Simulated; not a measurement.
## O_F in LaOF (P4/nmm), charge 0

How does the lattice of LaOF (P4/nmm) respond to O_F at charge 0, and which states lie at the filling edge? The model is a cell of 72 host atoms with 1 F taken out and 1 O put in.

Method: plane-wave PAW DFT, PBEsol and r2SCAN; relaxation and single points of a defect supercell.

## (1) The structure

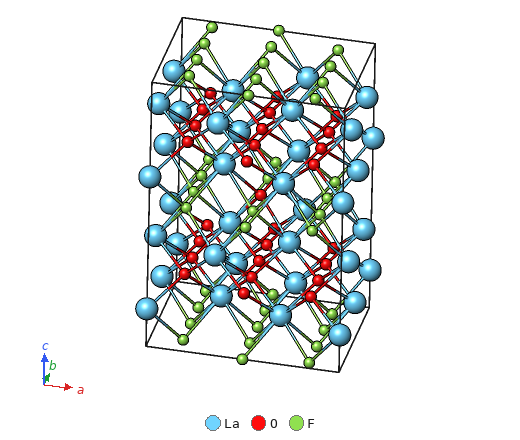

The starting structure, seen slightly off an axis (lanthanum blue, oxygen red, fluorine green). Some periodic images of atoms are drawn too.

The cell holds 72 atoms: 24 La, 25 O and 23 F. Cell: a = 9.034 Å, b = 11.427 Å, c = 11.556 Å, α = 90.0°, β = 90.0°, γ = 108.4°. It derives from LaOF (space group P4/nmm). Nearest the centre at fractional (0.667, 0.667, 0.500): O72 at 0.00 Å, La39 at 2.60 Å, La60 at 2.60 Å, La59 at 2.60 Å, La38 at 2.60 Å, F67 at 2.86 Å, F33 at 2.86 Å, F69 at 2.86 Å.

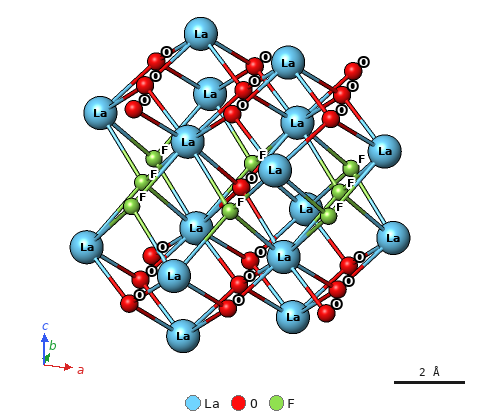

The atoms within 5 Å of the centre.

Known beforehand: the electronic dielectric constant, (3.78, 3.78, 3.33), and the static one, (17.99, 17.99, 12.96), computed on the host (DFPT, PBEsol, on the r2SCAN cell), and a cell off the functional's own equilibrium shifts the ionic part.

The cell's shortest repeat is 9.0 Å.

The run is spin-polarised, with the moment locked to 1 μB.

## (2) Geometry, PBEsol

Random displacements of about 0.05 Å break the site symmetry at the start, so that the relaxation can reach a distorted minimum if there is one. Forces are taken at one point at (¼, ¼, ¼). The electron count is odd, so at least one spin is unpaired; this run locks the moment at 1 μB.

File q0_M1.relax/input.yaml:

```yaml
crystal:
  lattice:
    - [8.08045284, 4.04022642, 0.0]
    - [-8.08045284, 8.08045284, 0.0]
    - [0.0, 0.0, 11.55571161]
  atoms:
    - { symbol: La, position: [0.16666667, 0.41666667, 0.35805185] }
    - { symbol: La, position: [0.5, 0.25, 0.35805185] }
    - { symbol: La, position: [0.83333333, 0.08333333, 0.35805185] }
    - { symbol: La, position: [0.16666667, 0.16666667, 0.14194815] }
    - { symbol: La, position: [0.5, 0.0, 0.14194815] }
    - { symbol: La, position: [0.83333333, 0.33333333, 0.14194815] }
    - { symbol: O, position: [0.0, 0.0, 0.25] }
    - { symbol: O, position: [0.33333333, 0.33333333, 0.25] }
    - { symbol: O, position: [0.66666667, 0.16666667, 0.25] }
    - { symbol: O, position: [0.0, 0.25, 0.25] }
    - { symbol: O, position: [0.33333333, 0.08333333, 0.25] }
    - { symbol: O, position: [0.66666667, 0.41666667, 0.25] }
    - { symbol: F, position: [0.0, 0.25, 0.0] }
    - { symbol: F, position: [0.33333333, 0.08333333, 0.0] }
    - { symbol: F, position: [0.66666667, 0.41666667, 0.0] }
    - { symbol: F, position: [0.0, 0.0, 0.0] }
    - { symbol: F, position: [0.33333333, 0.33333333, 0.0] }
    - { symbol: F, position: [0.66666667, 0.16666667, 0.0] }
    - { symbol: La, position: [0.16666667, 0.41666667, 0.85805185] }
    - { symbol: La, position: [0.5, 0.25, 0.85805185] }
    - { symbol: La, position: [0.83333333, 0.08333333, 0.85805185] }
    - { symbol: La, position: [0.16666667, 0.16666667, 0.64194815] }
    - { symbol: La, position: [0.5, 0.0, 0.64194815] }
    - { symbol: La, position: [0.83333333, 0.33333333, 0.64194815] }
    - { symbol: O, position: [0.0, 0.0, 0.75] }
    - { symbol: O, position: [0.33333333, 0.33333333, 0.75] }
    - { symbol: O, position: [0.66666667, 0.16666667, 0.75] }
    - { symbol: O, position: [0.0, 0.25, 0.75] }
    - { symbol: O, position: [0.33333333, 0.08333333, 0.75] }
    - { symbol: O, position: [0.66666667, 0.41666667, 0.75] }
    - { symbol: F, position: [0.0, 0.25, 0.5] }
    - { symbol: F, position: [0.33333333, 0.08333333, 0.5] }
    - { symbol: F, position: [0.66666667, 0.41666667, 0.5] }
    - { symbol: F, position: [0.0, 0.0, 0.5] }
    - { symbol: F, position: [0.33333333, 0.33333333, 0.5] }
    - { symbol: F, position: [0.66666667, 0.16666667, 0.5] }
    - { symbol: La, position: [0.16666667, 0.91666667, 0.35805185] }
    - { symbol: La, position: [0.5, 0.75, 0.35805185] }
    - { symbol: La, position: [0.83333333, 0.58333333, 0.35805185] }
    - { symbol: La, position: [0.16666667, 0.66666667, 0.14194815] }
    - { symbol: La, position: [0.5, 0.5, 0.14194815] }
    - { symbol: La, position: [0.83333333, 0.83333333, 0.14194815] }
    - { symbol: O, position: [0.0, 0.5, 0.25] }
    - { symbol: O, position: [0.33333333, 0.83333333, 0.25] }
    - { symbol: O, position: [0.66666667, 0.66666667, 0.25] }
    - { symbol: O, position: [0.0, 0.75, 0.25] }
    - { symbol: O, position: [0.33333333, 0.58333333, 0.25] }
    - { symbol: O, position: [0.66666667, 0.91666667, 0.25] }
    - { symbol: F, position: [0.0, 0.75, 0.0] }
    - { symbol: F, position: [0.33333333, 0.58333333, 0.0] }
    - { symbol: F, position: [0.66666667, 0.91666667, 0.0] }
    - { symbol: F, position: [0.0, 0.5, 0.0] }
    - { symbol: F, position: [0.33333333, 0.83333333, 0.0] }
    - { symbol: F, position: [0.66666667, 0.66666667, 0.0] }
    - { symbol: La, position: [0.16666667, 0.91666667, 0.85805185] }
    - { symbol: La, position: [0.5, 0.75, 0.85805185] }
    - { symbol: La, position: [0.83333333, 0.58333333, 0.85805185] }
    - { symbol: La, position: [0.16666667, 0.66666667, 0.64194815] }
    - { symbol: La, position: [0.5, 0.5, 0.64194815] }
    - { symbol: La, position: [0.83333333, 0.83333333, 0.64194815] }
    - { symbol: O, position: [0.0, 0.5, 0.75] }
    - { symbol: O, position: [0.33333333, 0.83333333, 0.75] }
    - { symbol: O, position: [0.66666667, 0.66666667, 0.75] }
    - { symbol: O, position: [0.0, 0.75, 0.75] }
    - { symbol: O, position: [0.33333333, 0.58333333, 0.75] }
    - { symbol: O, position: [0.66666667, 0.91666667, 0.75] }
    - { symbol: F, position: [0.0, 0.75, 0.5] }
    - { symbol: F, position: [0.33333333, 0.58333333, 0.5] }
    - { symbol: F, position: [0.66666667, 0.91666667, 0.5] }
    - { symbol: F, position: [0.0, 0.5, 0.5] }
    - { symbol: F, position: [0.33333333, 0.83333333, 0.5] }
    - { symbol: O, position: [0.66666667, 0.66666667, 0.5] }
  host:
    repeats: [1, 2, 2]
    atoms:
      - { symbol: La, position: [0.16666667, 0.83333333, 0.71610369] }
      - { symbol: La, position: [0.5, 0.5, 0.71610369] }
      # ... 16 more atoms of the perfect host
basis:
  ecutwfc: 420
  xc_grid: 2
hamiltonian:
  xc: pbesol
kpoints:
  mp_grid: { grid: [1, 1, 1], shift: [0.25, 0.25, 0.25] }
magnetization:
  spin_polarized: true
  initial_magnetization: 1
  spin_locking: { lock_magnetization: hard }
scf:
  occupations: { method: fixed }
  max_iter: 60
output:
  forces: true
  charged_corrections:
    epsilon: [3.78, 3.78, 3.33]
    static_epsilon: [17.99, 17.99, 12.96]
    defect_position: [0.666667, 0.666667, 0.5]
relax:
  f_tol: 0.02
  max_steps: 80
  random_displacement: { amplitude: 0.05, seed: 6378 }
checkpoint:
  write: "../q0_M1.relax.run"
  compress: false
  write_wavefunctions: true
  write_every: 100000
```

The run is started by

```
$ dft run input.yaml --threads 4 --pin off --max-ram 7536MiB --backend cpu --events-out ev --progress --plain --runs-dir out
```

Numbers of over 12 decimals in the logs are rounded to 6 here.

Output:

```text
[... repeated set-up lines and file paths are left out, and long positions are rounded to six places ...]
Engine: dft, aarch64-unknown-linux-gnu
Pseudopotentials: kind: paw
Pseudopotential: La, paw, valence charge 11, recommended cutoff 420 eV (normal), La.paw
Pseudopotential: O, paw, valence charge 6, recommended cutoff 420 eV (normal), O.paw
Pseudopotential: F, paw, valence charge 7, recommended cutoff 420 eV (normal), F.paw
Functional definition: PBEsol
  exchange = pbesol_x
  correlation = pbesol_c
Crystal: 72 atoms, lattice volume = 1131.773 Å³
Basis set: ecut = 420 eV, 22109 PW (Γ), exchange–correlation on 128×160×160 points (8 copies of the dense FFT grid, shifted against one another)
Bands: 360, of which v1, the nominal top of the filled ones, is band 288 counted from 1 (287 counted from 0)
Symmetry: 1 space group operations
k-points: 1
Non-local potential: La, projectors of the file, l = 0: 3, l = 1: 2, l = 2: 2, l = 3: 3
Non-local potential: O, projectors of the file, l = 0: 2, l = 1: 2, l = 2: 1
Non-local potential: F, projectors of the file, l = 0: 2, l = 1: 2, l = 2: 1
PAW form: soft (Blöchl's): semilocal exchange-correlation on the pseudo side does not see the compensation charge
PAW frozen core: La, regenerated for the run's functional, and the local potential with it (the file was generated under x = pbe(κ = 0.804, μ = 0.219515), c = pbe(β = 0.066725))
PAW frozen core: O, regenerated for the run's functional, and the local potential with it (the file was generated under x = pbe(κ = 0.804, μ = 0.219515), c = pbe(β = 0.066725))
PAW frozen core: F, regenerated for the run's functional, and the local potential with it (the file was generated under x = pbe(κ = 0.804, μ = 0.219515), c = pbe(β = 0.066725))
PAW one-centre angular grid: La, 590 points (default); XC on 64 Gauss nodes
PAW one-centre angular grid: O, 110 points (default); XC on 64 Gauss nodes
PAW one-centre angular grid: F, 110 points (default); XC on 64 Gauss nodes
Initial density: superposition of atomic densities (chi_scale 0.1, normalization cell, long waves kept (reshape's long-wave potential 0.28 eV rms))
Starting moments: Σ|m| = 1 μB on 72 of 72 sites
Initial wavefunctions: pseudopotential atomic-orbital guess
Functional: x = pbesol(κ = 0.804, μ = 0.123457), c = pbesol(β = 0.046)
SCF iter   1: F=—  HF=-180648.638113 eV  |F-HF|=—  |Δ(HF+E_count)|=         —  Δρ=2.65e-1 (↑2.65e-1 ↓2.61e-1)  dr2=5.64e3  dr2_m=1.12e-1  M=1.000 μB ∫|m|=1.053 μB  β_m=0.30  ethr=3.10e-3  ⟨swp⟩=3.0  Hψ=2540  notcnv=0  defer=104
preconditioner: auto → Resta (q_TF=auto, 2.437 Å⁻¹)  ε∞=6.6  [insulator: Δε(μ)=0.013 eV  Ē_g=10.714 eV  n_scr=286 (ndim 8)  ℏωp=25.3 eV  f_vac=0.000  ε∞_Penn≈6.6]
spin=Collinear: Resta preconditioning applied to the charge; magnetization (m = ρ↑ − ρ↓) channel mixes plain (no charge-response kernel on spin).
SCF iter   2: F=—  HF=-180563.539330 eV  |F-HF|=—  |Δ(HF+E_count)|=    8.51e1  Δρ=8.40e-2 (↑8.27e-2 ↓8.40e-2)  dr2=2.87e2  dr2_m=7.18e-1  M=1.000 μB ∫|m|=1.050 μB  β_m=0.27  ethr=3.10e-3  ⟨swp⟩=14.0  Hψ=3860  notcnv=0  defer=141
SCF iter   3: F=—  HF=-180508.628857 eV  |F-HF|=—  |Δ(HF+E_count)|=    5.49e1  Δρ=5.26e-2 (↑5.16e-2 ↓5.26e-2)  dr2=1.42e2  dr2_m=5.91e-1  M=1.000 μB ∫|m|=1.080 μB  β_m=0.64  ethr=3.10e-3  ⟨swp⟩=6.5  Hψ=1384  notcnv=0  defer=136
SCF iter   4: F=—  HF=-180453.246810 eV  |F-HF|=—  |Δ(HF+E_count)|=    5.54e1  Δρ=1.44e-2 (↑1.43e-2 ↓1.44e-2)  dr2=1.43e1  dr2_m=1.34e-2  M=1.000 μB ∫|m|=1.073 μB  β_m=0.68  ethr=3.10e-3  ⟨swp⟩=7.0  Hψ=1898  notcnv=0  defer=142
SCF iter   5: F=—  HF=-180449.598119 eV  |F-HF|=—  |Δ(HF+E_count)|=    3.65e0  Δρ=1.85e-2 (↑5.72e-3 ↓1.85e-2)  dr2=7.05e0  dr2_m=7.53e-1  M=1.000 μB ∫|m|=1.193 μB  β_m=0.76  ethr=2.49e-3  ⟨swp⟩=9.5  Hψ=1937  notcnv=0  defer=132
SCF iter   6: F=—  HF=-180449.726304 eV  |F-HF|=—  |Δ(HF+E_count)|=   1.28e-1  Δρ=1.20e-2 (↑8.03e-3 ↓1.20e-2)  dr2=5.44e0  dr2_m=8.49e-2  M=1.000 μB ∫|m|=1.133 μB  β_m=0.63  ethr=1.23e-3  ⟨swp⟩=7.5  Hψ=1294  notcnv=0  defer=140
SCF iter   7: F=—  HF=-180449.159103 eV  |F-HF|=—  |Δ(HF+E_count)|=   5.67e-1  Δρ=5.49e-3 (↑3.95e-3 ↓5.49e-3)  dr2=1.33e0  dr2_m=5.21e-2  M=1.000 μB ∫|m|=1.135 μB  β_m=0.64  ethr=9.46e-4  ⟨swp⟩=4.0  Hψ=1243  notcnv=0  defer=140
SCF iter   8: F=—  HF=-180449.076742 eV  |F-HF|=—  |Δ(HF+E_count)|=   8.24e-2  Δρ=4.19e-3 (↑3.13e-3 ↓4.19e-3)  dr2=8.68e-1  dr2_m=1.59e-2  M=1.000 μB ∫|m|=1.128 μB  β_m=0.56  ethr=2.31e-4  ⟨swp⟩=6.0  Hψ=688  notcnv=0  defer=141
SCF iter   9: F=—  HF=-180449.024860 eV  |F-HF|=—  |Δ(HF+E_count)|=   5.19e-2  Δρ=3.66e-3 (↑2.43e-3 ↓3.66e-3)  dr2=7.33e-1  dr2_m=1.86e-2  M=1.000 μB ∫|m|=1.137 μB  β_m=0.50  ethr=1.51e-4  ⟨swp⟩=4.5  Hψ=891  notcnv=0  defer=142
SCF iter  10: F=—  HF=-180448.900326 eV  |F-HF|=—  |Δ(HF+E_count)|=   1.25e-1  Δρ=4.52e-3 (↑7.62e-4 ↓4.52e-3)  dr2=3.06e-1  dr2_m=5.64e-2  M=1.000 μB ∫|m|=1.154 μB  β_m=0.63  ethr=1.28e-4  ⟨swp⟩=7.5  Hψ=1624  notcnv=0  defer=142
SCF iter  11: F=—  HF=-180448.881933 eV  |F-HF|=—  |Δ(HF+E_count)|=   1.84e-2  Δρ=2.49e-3 (↑6.06e-4 ↓2.49e-3)  dr2=1.25e-1  dr2_m=1.63e-2  M=1.000 μB ∫|m|=1.144 μB  β_m=0.69  ethr=5.33e-5  ⟨swp⟩=5.0  Hψ=1004  notcnv=0  defer=141
[...]
SCF iter  19: F=—  HF=-180448.869446 eV  |F-HF|=—  |Δ(HF+E_count)|=   7.62e-7  Δρ=1.13e-5 (↑4.61e-6 ↓1.13e-5)  dr2=1.79e-6  dr2_m=3.31e-7  M=1.000 μB ∫|m|=1.129 μB  β_m=0.74  ethr=1.74e-9  ⟨swp⟩=4.0  Hψ=1684  notcnv=0
SCF iter  20: F=—  HF=-180448.869446 eV  |F-HF|=—  |Δ(HF+E_count)|=   2.14e-7  Δρ=1.37e-5 (↑3.99e-6 ↓1.37e-5)  dr2=3.70e-6  dr2_m=3.69e-7  M=1.000 μB ∫|m|=1.129 μB  β_m=0.59  ethr=3.12e-10  ⟨swp⟩=3.0  Hψ=1420  notcnv=0
SCF iter  21: F=-180448.869446 eV  HF=-180448.869446 eV  |F-HF|=2.15e-7  |Δ(HF+E_count)|=   2.58e-7  Δρ=2.88e-6 (↑1.84e-6 ↓2.88e-6)  dr2=3.10e-7  dr2_m=1.14e-8  M=1.000 μB ∫|m|=1.129 μB  ethr=3.12e-10  ⟨swp⟩=3.0  Hψ=1370  notcnv=0
SCF 1 converged in 21 iterations: F = -180448.869446 eV  dr2 = 3.10e-7
  greatest PAW one-centre occupation: 0.973 electrons in one spin orbital (limit 2), on the La atom at site 59 (counted from 0), in its partial waves of l = 0
relax step   1: F+E_penalty+E_count = -180448.86944552 eV  Δ(F+E_penalty+E_count) = +0.000e0 eV  max|allowed force component| = 8.219e-1 eV/Å  Δτ_max = 0.0000 Å  (21 SCF iters, dr2 threshold 1.00e-5 eV, accepted)
[...]
relax step   2: F+E_penalty+E_count = -180447.97121886 eV  Δ(F+E_penalty+E_count) = +8.982e-1 eV  max|allowed force component| = 1.424e0 eV/Å  Δτ_max = 0.1947 Å  (15 SCF iters, dr2 threshold 4.22e-5 eV, rejected (line search))
relax step   3: F+E_penalty+E_count = -180449.63718068 eV  Δ(F+E_penalty+E_count) = -7.677e-1 eV  max|allowed force component| = 1.491e-1 eV/Å  Δτ_max = 0.0974 Å  (17 SCF iters, accepted)
relax step   4: F+E_penalty+E_count = -180449.63654812 eV  Δ(F+E_penalty+E_count) = +6.326e-4 eV  max|allowed force component| = 3.457e-1 eV/Å  Δτ_max = 0.1000 Å  (14 SCF iters, dr2 threshold 1.39e-6 eV, rejected (line search))
relax step   5: F+E_penalty+E_count = -180449.65569882 eV  Δ(F+E_penalty+E_count) = -1.852e-2 eV  max|allowed force component| = 1.215e-1 eV/Å  Δτ_max = 0.0306 Å  (16 SCF iters, accepted)
relax step   6: F+E_penalty+E_count = -180449.65947690 eV  Δ(F+E_penalty+E_count) = -3.778e-3 eV  max|allowed force component| = 1.958e-2 eV/Å  Δτ_max = 0.0093 Å  (10 SCF iters, dr2 threshold 9.23e-7 eV, accepted)
[...]
relax step   7: F+E_penalty+E_count = -180449.65947698 eV  Δ(F+E_penalty+E_count) = -7.456e-8 eV  max|allowed force component| = 1.947e-2 eV/Å  Δτ_max = 0.0000 Å  (3 SCF iters, accepted)
NSCF: frozen V_eff on 1 k-points
the band table was solved once a step of the walk had ended and its energy, with any forces and stress, was formed, with the checks that follow a solve (3800 applications of the Hamiltonian). They found nothing against the state; [...]
SCF converged after 3 iterations
Magnetization: 1.0000 μB (288.0000 up, 287.0000 down)
Absolute magnetization: 1.1357 μB (∫|ρ↑−ρ↓|, with the PAW one-centre terms)
Spin contamination: 0.0014 ħ² per cell (⟨S²⟩ above its minimum at these occupations)
Per-site moments (μB) at R_I (Å): [(0.000344672, 0.973147), (0.000466065, 0.976884), (0.000366774, 0.977144), [... 69 left out ...]
Free energy (F): -180449.659477 eV
Harris-Foulkes:  -180449.659477 eV  (|F-HF|=1.26e-8)
Internal energy: -180449.659477 eV  (E = F + TS)
E sigma→0 (E₀):  -180449.659477 eV
Fermi energy:    8.208480 (↑ 8.171240, ↓ 8.208480) eV
--- Per-component energies (eV) ---
  E_band       = -992.909432
  E_kinetic    = 13759.828831
  E_local      = -28920.685620  (includes V_loc(G=0)·N_el)
  E_nonlocal   = 5255.499972
  E_hartree    = 10574.007476
  E_xc         = -6985.015211
  E_vxc        = -8248.592742  (∫ρ·V_xc dr)
  E_paw        = -136166.571467  (= ΣΔE_a)
  E_vpaw       = -3987.082137  (= ΣTr[D̂ρ^β])
  E_aug_tail   = 0.107419  (compensation charges beyond the density's cutoff)
  E_ewald      = -37972.757481
  E_core_change = 5.926605  (= ΣΔE_core)
  E_smearing   = -0.000000  (= −TS)
  E_closure    = 0.000000  (closes the sum)
  Σ components = -180449.659477   (vs F -180449.659477, Δ=0.00e0)
--- Forces (eV/Å), atoms counted from 1 ---
  atom   1  La     0.00145569    -0.00036224     0.01283826
  atom   2  La     0.00704507    -0.01760441     0.00134041
  [... 30 atoms left out ...]
  atom  33  F      0.00379123     0.00080844    -0.00474400
  [... 4 atoms left out ...]
  atom  38  La    -0.01529692     0.00252782    -0.00338424
  atom  39  La    -0.00822936     0.00375633     0.01927380
  [... 19 atoms left out ...]
  atom  59  La    -0.01067557     0.00265044     0.00504713
  atom  60  La     0.00324784     0.00890761     0.00347933
  [... 2 atoms left out ...]
  atom  63  O      0.00467027    -0.00667376    -0.00828690
  [... 3 atoms left out ...]
  atom  67  F      0.00221685    -0.00266665    -0.00280292
  atom  68  F     -0.00313156    -0.00211063    -0.00159099
  atom  69  F     -0.00340540     0.00218402    -0.00061831
  [... 2 atoms left out ...]
  atom  72  O      0.00920454    -0.00875046    -0.01325024
  max |Σ_I F_I| component: 4.39e-5 eV/Å
--- Band table (eV) ---
  k-point 0 ↑: bands = ["-21.3591", "-21.3127", "-21.2970", "-21.2809", [... 352 left out ...] "13.7208", "13.7225", "13.7256", "13.7284"]
  k-point 0 ↓: bands = ["-21.3580", "-21.3114", "-21.2963", "-21.2800", [... 352 left out ...] "13.7218", "13.7234", "13.7264", "13.7294"]
--- Relaxed structure (7 steps of the walk, 5 accepted, 0 SCFs on fresh bases) ---
  F+E_penalty+E_count = -180449.65947698 eV   max|allowed force component| = 1.947e-2 eV/Å
  atoms:
    - { symbol: La, position: [0.166227, 0.416990, 0.358215] }
    - { symbol: La, position: [0.500475, 0.250407, 0.357875] }
    [... 30 atoms left out ...]
    - { symbol: F, position: [0.666675, 0.411227, 0.500257] }
    [... 4 atoms left out ...]
    - { symbol: La, position: [0.506904, 0.747400, 0.364563] }
    - { symbol: La, position: [0.828171, 0.586767, 0.364333] }
    [... 19 atoms left out ...]
    - { symbol: La, position: [0.507487, 0.507081, 0.635714] }
    - { symbol: La, position: [0.827124, 0.826874, 0.635692] }
    [... 2 atoms left out ...]
    - { symbol: O, position: [0.667448, 0.667128, 0.754389] }
    [... 3 atoms left out ...]
    - { symbol: F, position: [0.009006, 0.752621, 0.500192] }
    - { symbol: F, position: [0.325726, 0.581377, 0.500185] }
    - { symbol: F, position: [0.667949, 0.922927, 0.500024] }
    [... 2 atoms left out ...]
    - { symbol: O, position: [0.667540, 0.667505, 0.503884] }
```

Run time: 8 min. Hardware: 4 threads of Arm Neoverse V2, shared host; peak memory 4.3 GiB; 31 min of CPU time.

Step by step:

```
step  energy less that of the first step (eV)  largest force component (eV/Å)
   1                                   0.0000                          0.8219
   2                                   0.8982                          1.4236
   3                                  -0.7677                          0.1491
   4                                  -0.7671                          0.3457
   5                                  -0.7863                          0.1215
   6                                  -0.7900                          0.0196
   7                                  -0.7900                          0.0195
```

Relaxation steps 2, 4 were tried and not accepted.

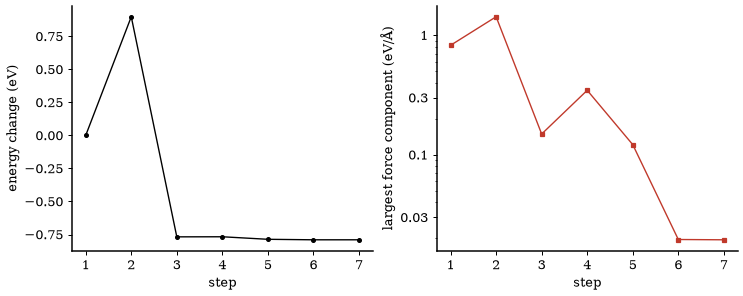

Energy and largest force along the relaxation.

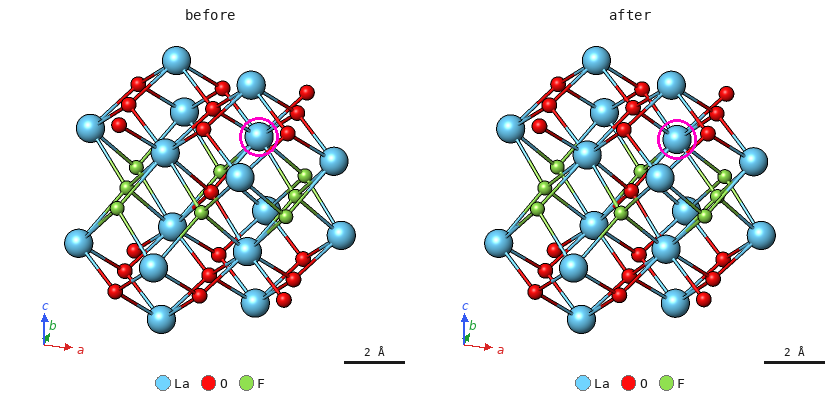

Before and after: the atoms that start within 5 Å of the centre. La60, which moves most, is ringed if it is among them.

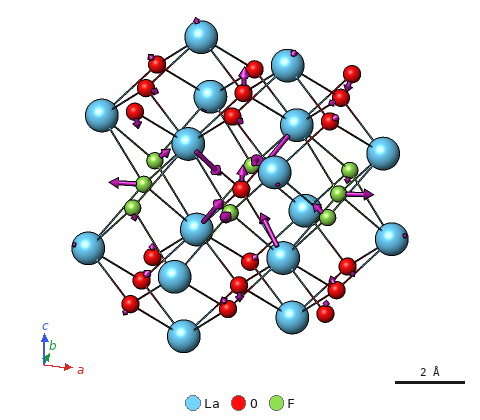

Displacements in the relaxation from the typed sites near the centre, exaggerated, the mean shift taken out; the longest in the cell stands for 0.11 Å.

The atoms that moved most (Å, from the sites as typed, ahead of the random displacement, the mean shift of all atoms taken out):

| atom | dx | dy | dz | length |
| --- | --- | --- | --- | --- |
| La60 | 0.000 | -0.083 | -0.073 | 0.110 |
| La59 | 0.001 | 0.082 | -0.073 | 0.109 |
| La38 | 0.074 | 0.001 | 0.075 | 0.105 |
| La39 | -0.072 | 0.001 | 0.072 | 0.102 |
| F67 | 0.049 | 0.052 | 0.002 | 0.071 |
| F68 | -0.048 | -0.052 | 0.002 | 0.071 |
| F69 | -0.043 | 0.050 | 0.000 | 0.066 |
| F33 | 0.042 | -0.050 | 0.002 | 0.065 |

The largest force component ends at 0.0195 eV/Å, within the tolerance of 0.02 eV/Å. The energy fell by 0.79 eV, counted from the randomly displaced start.

Neighbours of O72 at the end:

| atom | distance (Å) |
| --- | --- |
| La60 | 2.461 |
| La59 | 2.469 |
| La38 | 2.524 |
| La39 | 2.531 |
| O63 | 2.895 |
| F69 | 2.918 |
| F33 | 2.926 |
| F67 | 2.927 |
| F68 | 2.930 |
| O45 | 2.959 |

(Part 1 of 2 ends here.)

[Logs are printed without paths, hosts, clocks, repeated set-up lines and the standing remarks that a program may print on its own settings, such as how far it seeks lower states.]

[Hosts, paths, dates, database ids (printed as entryN), source tags and the programs' standing remarks are cut or masked in the printed files.]

[A defect's name tells the site on which it was built; relaxed atoms can leave that site.]

[For some hosts the program warned that the k-mesh of the response run may be too coarse for force constants and the static dielectric constant; such warnings are not shown here.]
